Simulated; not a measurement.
# Molecular dynamics of C3H5Si (part 1 of 2)

- system: C3H5Si, multiplicity 2, SMILES [C]#C[SiH2]C
- method: UKS revPBE-d4/6-31G*

The geometry comes from this level: PBE0-D4/def2-TZVP. Figures and captions count atoms from 1; the log counts them from 0 in places.

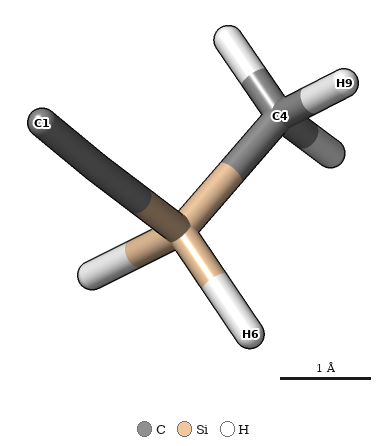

*The input geometry (stick view, seen at a tilt; atoms are numbered from 1 in the order of the input).*

## Input file
```yaml
crystal:
  periodic: [false, false, false]
  atoms:
    - {symbol: C, position_ang: [2.756546, -1.240332, -0.105396]}
    - {symbol: C, position_ang: [1.806426, -0.490478, -0.179919]}
    - {symbol: Si, position_ang: [0.339736, 0.606666, -0.275382]}
    - {symbol: C, position_ang: [-1.172337, -0.299819, 0.326431]}
    - {symbol: H, position_ang: [0.189986, 1.029037, -1.691016]}
    - {symbol: H, position_ang: [0.621777, 1.802411, 0.558602]}
    - {symbol: H, position_ang: [-2.049660, 0.349273, 0.270370]}
    - {symbol: H, position_ang: [-1.359500, -1.185482, -0.283880]}
    - {symbol: H, position_ang: [-1.044474, -0.617475, 1.363089]}
basis:
  gaussian: {orbitals: "6-31G*"}
magnetization: {spin_polarized: true, initial_magnetization: 1}
hamiltonian: {xc: {name: revPBE}, dispersion: d4}
md: {timestep: 0.5 fs, n_steps: 20, ensemble: nvt_nose_hoover, temperature: 1000, initial_velocities: maxwell_boltzmann, seed: 735}
```

Machine: 4 threads of AMD EPYC, 23 GiB of memory available, shared host.

Launched with:
```bash
dft run in.yaml --threads 4 --pin off --events-out ev --progress --plain --max-ram 10444MiB
```

## The program's output
```
Functional definition: revPBE
  name "revPBE"
  cite "Zhang & Yang, Phys. Rev. Lett. 80, 890 (1998) doi:10.1103/PhysRevLett.80.890"
  cite "Perdew, Burke & Ernzerhof, Phys. Rev. Lett. 77, 3865 (1996) doi:10.1103/PhysRevLett.77.3865"
  parameter kappa = 1.245
  parameter beta = 0.06672455060314922
  exchange = pbe_x(kappa = kappa, mu = beta*pi^2/3)
  correlation = pbe_c(beta = beta)
915 factors; their error is unknown
mean field evaluation 1: about -11053.4138 eV, gradient 4.3e1 eV
mean field evaluation 2: about -11028.8416 eV, gradient 7.5e1 eV
mean field evaluation 4: about -11062.2334 eV, gradient 5.7e0 eV
mean field evaluation 8: about -11062.4187 eV, gradient 1.5e-1 eV
mean field evaluation 16: about -11062.3527 eV, gradient 1.2e-3 eV
mean field evaluation 32: about -11062.2119 eV, gradient 8.2e-1 eV
mean field -11062.35271952 eV, -406.5339641103 hartree, gradient 1.5e-5 eV, S^2 0.771749; 6 other end points of the search recorded, 0 dependent functions left out
the calculation of the forces begins
reference -11062.35275687 eV, -406.5339654831 hartree; 19, 18 occupied and 55, 56 virtual orbitals, 915 factors
md step     0: t =     0.00 fs  T =  1000.0 K  F+E_penalty+E_count = -11062.86764891 eV  E_kin = 0.904820 eV  conserved = -11061.96282892 eV  (123 SCF iters)
these checks for a lower state are left out or cut short: starts, cluster_reference, orbital_swaps, neighbouring_geometries, increment
915 factors; their error is unknown
mean field -11062.32892491 eV, -406.5330896746 hartree, gradient 1.1e-5 eV, S^2 0.771976; 0 other end points of the search recorded, 0 dependent functions left out
[... from here on the field's lines of each further geometry are left out, up to the last ...]
md step     1: t =     0.50 fs  T =   973.3 K  F+E_penalty+E_count = -11062.84334240 eV  E_kin = 0.880677 eV  conserved = -11061.96266543 eV  (43 SCF iters, 3 dispersion substeps)
md step     2: t =     1.00 fs  T =   901.6 K  F+E_penalty+E_count = -11062.77715752 eV  E_kin = 0.815773 eV  conserved = -11061.96138641 eV  (44 SCF iters, 3 dispersion substeps)
md step     3: t =     1.50 fs  T =   807.8 K  F+E_penalty+E_count = -11062.69036015 eV  E_kin = 0.730957 eV  conserved = -11061.95941030 eV  (43 SCF iters, 3 dispersion substeps)
md step     4: t =     2.00 fs  T =   724.8 K  F+E_penalty+E_count = -11062.61369832 eV  E_kin = 0.655817 eV  conserved = -11061.95789950 eV  (49 SCF iters, 3 dispersion substeps)
md step     5: t =     2.50 fs  T =   676.7 K  F+E_penalty+E_count = -11062.57016524 eV  E_kin = 0.612334 eV  conserved = -11061.95786860 eV  (51 SCF iters, 3 dispersion substeps)
md step     6: t =     3.00 fs  T =   664.7 K  F+E_penalty+E_count = -11062.56049431 eV  E_kin = 0.601411 eV  conserved = -11061.95914816 eV  (52 SCF iters, 3 dispersion substeps)
md step     7: t =     3.50 fs  T =   668.6 K  F+E_penalty+E_count = -11062.56543243 eV  E_kin = 0.604923 eV  conserved = -11061.96061225 eV  (57 SCF iters, 3 dispersion substeps)
md step     8: t =     4.00 fs  T =   663.8 K  F+E_penalty+E_count = -11062.56180518 eV  E_kin = 0.600631 eV  conserved = -11061.96132401 eV  (56 SCF iters, 3 dispersion substeps)
md step     9: t =     4.50 fs  T =   636.4 K  F+E_penalty+E_count = -11062.53671115 eV  E_kin = 0.575789 eV  conserved = -11061.96112912 eV  (55 SCF iters, 3 dispersion substeps)
md step    10: t =     5.00 fs  T =   586.5 K  F+E_penalty+E_count = -11062.49082204 eV  E_kin = 0.530703 eV  conserved = -11061.96038911 eV  (58 SCF iters, 3 dispersion substeps)
md step    11: t =     5.50 fs  T =   524.4 K  F+E_penalty+E_count = -11062.43371015 eV  E_kin = 0.474518 eV  conserved = -11061.95952952 eV  (54 SCF iters, 3 dispersion substeps)
md step    12: t =     6.00 fs  T =   463.3 K  F+E_penalty+E_count = -11062.37759757 eV  E_kin = 0.419189 eV  conserved = -11061.95881684 eV  (71 SCF iters, 3 dispersion substeps)
md step    13: t =     6.50 fs  T =   414.7 K  F+E_penalty+E_count = -11062.33308336 eV  E_kin = 0.375214 eV  conserved = -11061.95835171 eV  (70 SCF iters, 3 dispersion substeps)
md step    14: t =     7.00 fs  T =   386.5 K  F+E_penalty+E_count = -11062.30729563 eV  E_kin = 0.349722 eV  conserved = -11061.95813392 eV  (70 SCF iters, 3 dispersion substeps)
md step    15: t =     7.50 fs  T =   382.6 K  F+E_penalty+E_count = -11062.30366296 eV  E_kin = 0.346186 eV  conserved = -11061.95812259 eV  (53 SCF iters, 3 dispersion substeps)
md step    16: t =     8.00 fs  T =   403.3 K  F+E_penalty+E_count = -11062.32243399 eV  E_kin = 0.364907 eV  conserved = -11061.95827161 eV  (53 SCF iters, 3 dispersion substeps)
md step    17: t =     8.50 fs  T =   446.1 K  F+E_penalty+E_count = -11062.36134083 eV  E_kin = 0.403649 eV  conserved = -11061.95855390 eV  (55 SCF iters, 3 dispersion substeps)
md step    18: t =     9.00 fs  T =   506.2 K  F+E_penalty+E_count = -11062.41601101 eV  E_kin = 0.458046 eV  conserved = -11061.95897092 eV  (52 SCF iters, 3 dispersion substeps)
md step    19: t =     9.50 fs  T =   576.5 K  F+E_penalty+E_count = -11062.47995688 eV  E_kin = 0.521588 eV  conserved = -11061.95955103 eV  (53 SCF iters, 3 dispersion substeps)
the calculation of the forces begins
reference -11062.03966366 eV, -406.5224595198 hartree; 19, 18 occupied and 55, 56 virtual orbitals, 915 factors
915 factors; their error is unknown
mean field evaluation 288: about -11061.9396 eV, gradient 5.5e0 eV
mean field evaluation 320: about -11061.6416 eV, gradient 6.1e0 eV
mean field -11062.03962623 eV, -406.5224581443 hartree, gradient 1.2e-5 eV, S^2 0.761516; 7 other end points of the search recorded, 0 dependent functions left out
the calculation of the forces begins
reference -11062.03966366 eV, -406.5224595198 hartree; 19, 18 occupied and 55, 56 virtual orbitals, 915 factors
md step    20: t =    10.00 fs  T =   646.9 K  F+E_penalty+E_count = -11062.54423893 eV  E_kin = 0.585314 eV  conserved = -11061.96031759 eV  (135 SCF iters, 3 dispersion substeps)
```

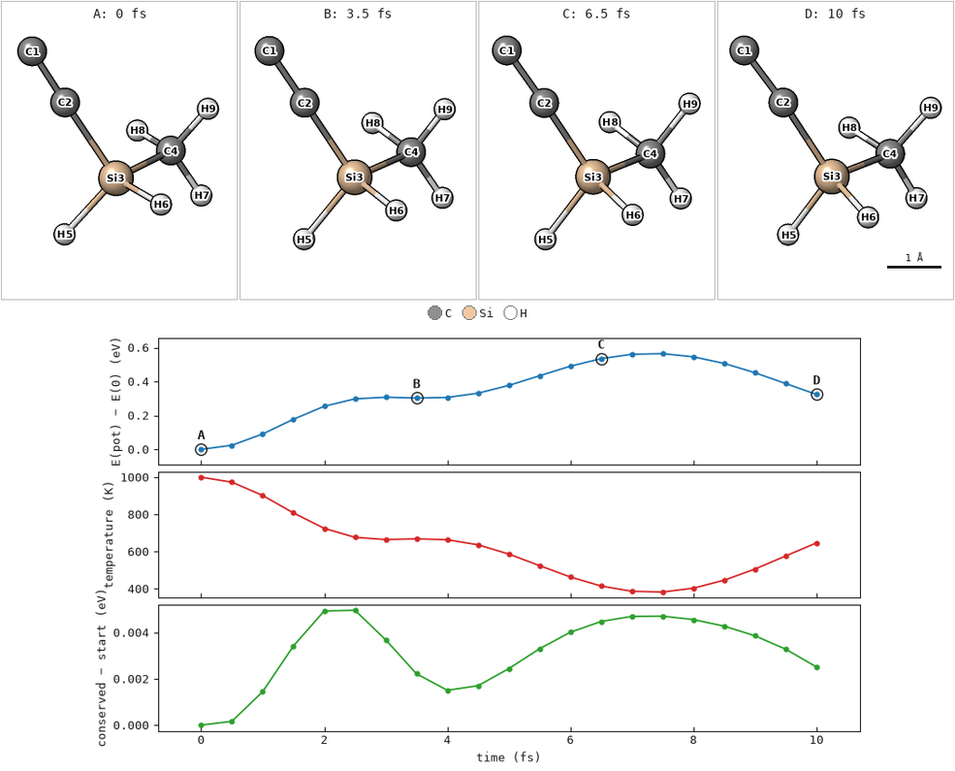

*Frames of the molecular dynamics (ball-and-stick, seen at a tilt) above the curves, on which the letters mark them.*

The trajectory kept here has 21 frames over 10 fs. The temperature starts at 1000 K, ranges from 383 to 1000 K and averages 485 K over the second half. The potential energy ends 0.323 eV above its first value. The conserved quantity stays within 0.005 eV. After an unweighted best fit of the last frame on the first, the root-mean-square displacement is 0.16 Å.

```
Total energy: -11062.54427636 eV, -406.5410036945 hartree
Atom 0 at     2.788207    -1.278391    -0.166591 Å, force    -0.776709     0.550805    -0.067906 eV/Å
Atom 1 at     1.852711    -0.433275    -0.122557 Å, force     1.096203    -0.743545     0.184994 eV/Å
Atom 2 at     0.360793     0.584629    -0.264538 Å, force    -1.519074     1.210196     0.436128 eV/Å
Atom 3 at    -1.271353    -0.267854     0.323836 Å, force     1.478176    -0.554337     2.345747 eV/Å
Atom 4 at    -0.016182     0.983479    -1.634825 Å, force     0.250074    -0.158662    -0.688461 eV/Å
Atom 5 at     0.649342     1.972873     0.314529 Å, force     0.136666    -0.529405     0.213838 eV/Å
Atom 6 at    -2.205338     0.284781     0.167829 Å, force     0.054326     0.020272    -0.270326 eV/Å
Atom 7 at    -1.162030    -1.165159    -0.267334 Å, force    -0.708964    -0.747314    -0.731343 eV/Å
Atom 8 at    -1.243301    -0.693200     1.411441 Å, force    -0.010697     0.951990    -1.422672 eV/Å
Dipole moment:    -0.242584     0.020513     0.102026 e Å
```

## Trajectory as extended XYZ (Å, eV, eV/Å), 21 frames, from step=0 to step=20
```
9
Properties=species:S:1:pos:R:3:forces:R:3 step=0 time_fs=0.0 energy=-11062.86765 temperature=1000.0
C     2.7565   -1.2403   -0.1054    1.8003  -1.4284   0.1439
C     1.8064   -0.4905   -0.1799   -1.5872   1.2786  -0.1329
Si    0.3397    0.6067   -0.2754    0.2569   0.0347  -0.0618
C    -1.1723   -0.2998    0.3264   -0.0751  -0.0227   0.0225
H     0.1900    1.0290   -1.6910   -0.0479   0.1052  -0.2656
H     0.6218    1.8024    0.5586    0.0316   0.2469   0.1476
H    -2.0497    0.3493    0.2704   -0.3249   0.2070  -0.0091
H    -1.3595   -1.1855   -0.2839   -0.0793  -0.3052  -0.1965
H    -1.0445   -0.6175    1.3631    0.0255  -0.1162   0.3520
9
Properties=species:S:1:pos:R:3:forces:R:3 step=1 time_fs=0.5 energy=-11062.84334 temperature=973.3
C     2.7577   -1.2418   -0.1084    1.6514  -1.3213   0.1229
C     1.8084   -0.4875   -0.1772   -1.4204   1.1510  -0.1160
Si    0.3415    0.6048   -0.2742    0.0734   0.1636  -0.3150
C    -1.1784   -0.2972    0.3279   -0.1014   0.2203  -0.9836
H     0.1735    1.0349   -1.7018    0.0096  -0.0059  -0.0172
H     0.6204    1.8115    0.5420    0.0550   0.2565   0.1853
H    -2.0575    0.3555    0.2729   -0.2412   0.0500  -0.0895
H    -1.3321   -1.1976   -0.2746   -0.2080  -0.1541  -0.2717
H    -1.0595   -0.6229    1.3309    0.1815  -0.3602   1.4848
9
Properties=species:S:1:pos:R:3:forces:R:3 step=2 time_fs=1.0 energy=-11062.77716 temperature=901.6
C     2.7592   -1.2435   -0.1115    1.4410  -1.1644   0.0989
C     1.8100   -0.4843   -0.1744   -1.1846   0.9697  -0.0947
Si    0.3433    0.6029   -0.2730   -0.1155   0.3048  -0.5383
C    -1.1846   -0.2946    0.3292   -0.1322   0.4662  -2.0336
H     0.1571    1.0408   -1.7127    0.0688  -0.1120   0.2142
H     0.6191    1.8213    0.5259    0.0753   0.2515   0.2118
H    -2.0658    0.3618    0.2752   -0.1459  -0.1108  -0.1638
H    -1.3052   -1.2100   -0.2659   -0.3319   0.0334  -0.3235
H    -1.0742   -0.6291    1.3023    0.3251  -0.6384   2.6289
9
Properties=species:S:1:pos:R:3:forces:R:3 step=3 time_fs=1.5 energy=-11062.69036 temperature=807.8
C     2.7610   -1.2455   -0.1145    1.1813  -0.9670   0.0735
C     1.8115   -0.4809   -0.1717   -0.8932   0.7453  -0.0699
Si    0.3450    0.6011   -0.2718   -0.3057   0.4557  -0.7250
C    -1.1907   -0.2919    0.3300   -0.1305   0.6521  -2.9137
H     0.1408    1.0465   -1.7231    0.1278  -0.2099   0.4200
H     0.6180    1.8316    0.5102    0.0923   0.2307   0.2273
H    -2.0746    0.3678    0.2771   -0.0507  -0.2645  -0.2308
H    -1.2791   -1.2224   -0.2580   -0.4528   0.2413  -0.3565
H    -1.0880   -0.6369    1.2799    0.4315  -0.8838   3.5751
9
Properties=species:S:1:pos:R:3:forces:R:3 step=4 time_fs=2.0 energy=-11062.61370 temperature=724.8
C     2.7630   -1.2477   -0.1175    0.8871  -0.7409   0.0477
C     1.8127   -0.4774   -0.1690   -0.5619   0.4906  -0.0423
Si    0.3467    0.5993   -0.2708   -0.4930   0.6136  -0.8732
C    -1.1969   -0.2890    0.3303   -0.0659   0.6949  -3.3903
H     0.1249    1.0516   -1.7324    0.1851  -0.2971   0.5948
H     0.6171    1.8425    0.4951    0.1062   0.1943   0.2330
H    -2.0834    0.3732    0.2785    0.0341  -0.4016  -0.2898
H    -1.2541   -1.2342   -0.2509   -0.5712   0.4527  -0.3756
H    -1.1008   -0.6468    1.2662    0.4795  -1.0065   4.0957
9
Properties=species:S:1:pos:R:3:forces:R:3 step=5 time_fs=2.5 energy=-11062.57016 temperature=676.7
C     2.7652   -1.2500   -0.1204    0.5742  -0.4987   0.0226
C     1.8138   -0.4738   -0.1663   -0.2081   0.2201  -0.0122
Si    0.3484    0.5975   -0.2698   -0.6740   0.7750  -0.9844
C    -1.2031   -0.2860    0.3299    0.0738   0.5308  -3.3212
H     0.1093    1.0560   -1.7404    0.2393  -0.3723   0.7364
H     0.6165    1.8539    0.4806    0.1174   0.1433   0.2304
H    -2.0922    0.3777    0.2792    0.1011  -0.5152  -0.3406
H    -1.2305   -1.2449   -0.2448   -0.6862   0.6521  -0.3845
H    -1.1125   -0.6590    1.2622    0.4625  -0.9350   4.0535
```

Cost: the run behind this (9 atoms in its input) took 21 s of wall time on 4 threads of AMD EPYC 7B13. The machine was shared with other jobs. The program was a development build.
